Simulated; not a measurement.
# Dielectric function and optical constants of As2Pt (Sperrylite), part 2 of 2

Aim: the dielectric function of As2Pt (Sperrylite), and the optical constants that follow from it.

DFT, PBE, plane-wave PAW, default files, scalar-relativistic, independent-particle optical response without local fields.

So far. Step 2 (Ground state and bands): There is a gap, 0.31 eV on the path, so no carriers' term is needed. The cell is left with a pressure of 7.0 GPa and forces up to 0.05 eV/Å, as it stands unrelaxed at this level.

### Step 3. Spectrum (continued)

The refractive index n and extinction k by photon energy:

```tsv
photon energy (eV)	n	k
0	5.11	0
1	6.15	0.156
2	5.38	2.37
3	4.39	3.37
4	2.19	3.08
5	2.05	3.01
6	1.90	2.48
7	1.56	2.35
8	1.24	2.19
9	1.08	1.91
10	0.885	1.70
11	0.858	1.41
12	0.904	1.39
```

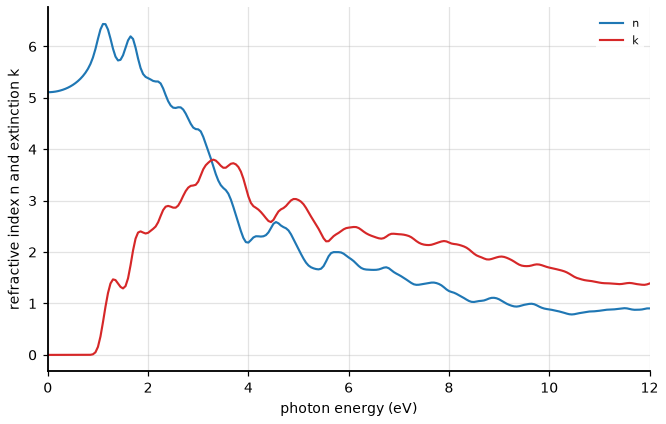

Refractive index n and extinction k, plotted against photon energy.

Values under 1 per cm are given as 1. The absorption coefficient, any direction by photon energy:

```tsv
photon energy (eV)	absorption coefficient, any direction (1/cm)
0.000	1
0.500	1
1.000	15833
1.500	2.0e5
2.000	4.8e5
2.500	7.3e5
3.000	1.0e6
3.500	1.3e6
4.000	1.2e6
4.500	1.2e6
5.000	1.5e6
5.500	1.3e6
6.000	1.5e6
6.500	1.5e6
7.000	1.7e6
7.500	1.6e6
8.000	1.8e6
8.500	1.7e6
9.000	1.7e6
9.500	1.7e6
10.000	1.7e6
10.500	1.6e6
11.000	1.6e6
11.500	1.6e6
12.000	1.7e6
```

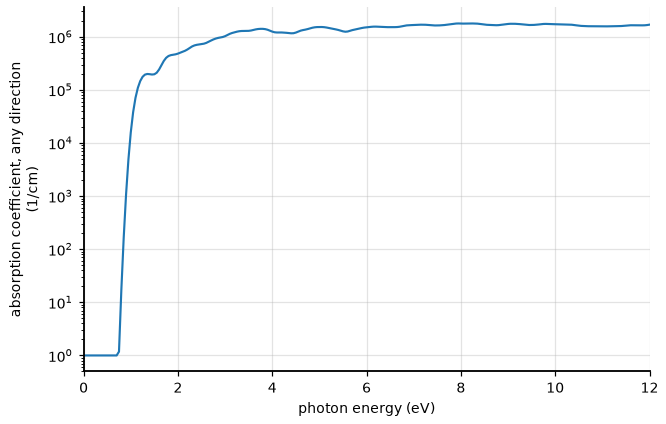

Absorption coefficient, any direction, plotted against photon energy.

The reflectivity at normal incidence, any direction has structure finer than the step of the table below, so its rows give means over 0.5 eV, whole bins alone (the curve runs from 0 to 12 eV). Peaks (eV: height): 3.80: 60.7, 5.05: 55.6, 6.20: 48.9, 7.20: 49.1, 8.35: 50.3, 9.15: 47.3.

Table of reflectivity at normal incidence, any direction by photon energy; means over each step:

```tsv
photon energy (eV)	reflectivity at normal incidence, any direction (%)
0.5	46.4
1.0	51.5
1.5	53.1
2.0	54.2
2.5	54.8
3.0	57.2
3.5	59.3
4.0	55.8
4.5	49.3
5.0	54.4
5.5	46.7
6.0	47.4
6.5	46.6
7.0	48.2
7.5	46.8
8.0	48.9
8.5	48.2
9.0	45.7
9.5	44.4
10.0	45.1
10.5	42.4
11.0	36.9
11.5	35.1
```

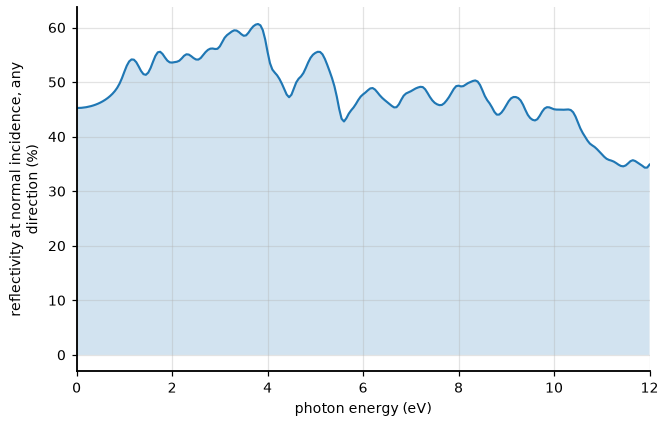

Reflectivity at normal incidence, any direction against photon energy.

From ε follow the optical constants at some laser and lamp lines:

```tsv
wavelength (nm)	n	k	R (%)	1/α
1064	6.40	1.018	54.1	83 nm
633	5.40	2.364	53.6	21 nm
532	5.11	2.858	55.1	15 nm
450	4.68	3.194	55.9	11 nm
308	2.21	3.019	54.5	8.1 nm
248	2.05	3.013	55.4	6.6 nm
193	1.66	2.330	46.9	6.6 nm
```

Rows near the edge hang on the gap, which this functional as a rule makes too small, and phonon-assisted absorption is left out.

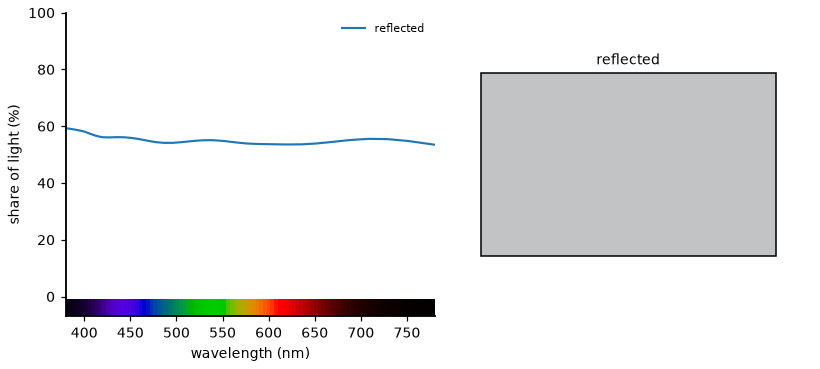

Light reflected across the visible range, with the colour that it makes of daylight (sRGB).

In reflection the computed colour is light grey: x = 0.310, y = 0.327, luminous reflectivity 54 %.

The f-sum over the summed bands holds 81.0 of the cell's 192 electrons outside the frozen cores, 120 of which lie in bands more than 12 eV below the Fermi level, whose transitions come at higher energies. Up to 12 eV the strength has a mean oscillator energy of 3.7 eV, close to the main peak.

### Step 4. Summary of results

```
gap on the path                                                                                                                                     : 0.315 eV
least direct gap on the path                                                                                                                        : 1.05 eV
electronic dielectric constant ε∞, mean over x, y and z (by symmetry where fewer were run) (independent particles)                                  : 26.1
absorption onset, first axis (α over 10⁴ cm⁻¹, or the direct gap if that lies higher)                                                               : 1.05 eV
main peak of Im epsilon, first axis                                                                                                                 : 3.10 eV
photocurrent from vertical transitions in a film 500 nm thick on a perfect mirror (two passes), AM1.5G, no front reflection, all carriers collected : 45.8 mA/cm²
```

What this shows: At this level (PBE, independent particles) As2Pt has ε∞ = 26.1 and n = 5.56 at 1550 nm; absorption sets in near 1.0 eV, and Im ε peaks at 3.1 eV. The gap is indirect (0.31 eV), so absorption without phonons can begin only at the direct gap of 1.05 eV. Lines 0.1 eV wide carry a tail of absorption under the direct gap, past the threshold already at 0.97 eV. Absorption passes 10⁴ cm⁻¹ from the direct gap on, 1.05 eV, in the infrared, so it absorbs across the visible. Distinct maxima of Im ε, read by a parabola through the highest points, lie at 1.30 eV (18), 1.79 eV (27), 2.32 eV (29) and 3.10 eV (31). The f-sum over the summed bands holds 81.0 of the cell's 192 electrons outside the frozen cores, 120 of which lie in bands more than 12 eV below the Fermi level, whose transitions come at higher energies. Up to 12 eV the strength has a mean oscillator energy of 3.7 eV, close to the main peak. In reflection the computed colour is light grey: x = 0.310, y = 0.327, luminous reflectivity 54 %. Excitons and phonon-assisted transitions are missing, and so are local fields; PBE gaps are as a rule too small, which pulls the onset down and ε∞ up. In the base run ε includes the program's bounded estimate of what the bands above those summed add. Spin-orbit coupling is left out although heavy atoms are present.

Wall times in the study that this comes from, which may hold more runs than are used here (PBE, As2Pt, 12 atoms, k-mesh 4×4×4, cutoff 420 eV), all on 8 threads of Arm Neoverse V1, shared host:

| run | dense mesh | wall time |
| --- | --- | --- |
| SCF and bands | – | 7.8 s |
| SCF and optical response | 4×4×4 | 85 s |

[Logs are printed without paths, hosts, clocks, repeated set-up lines and the standing remarks that a program may print on its own settings, such as how far it seeks lower states.]

[Hosts, paths, dates, database ids (printed as entryN), source tags and the programs' standing remarks are cut or masked in the printed files.]
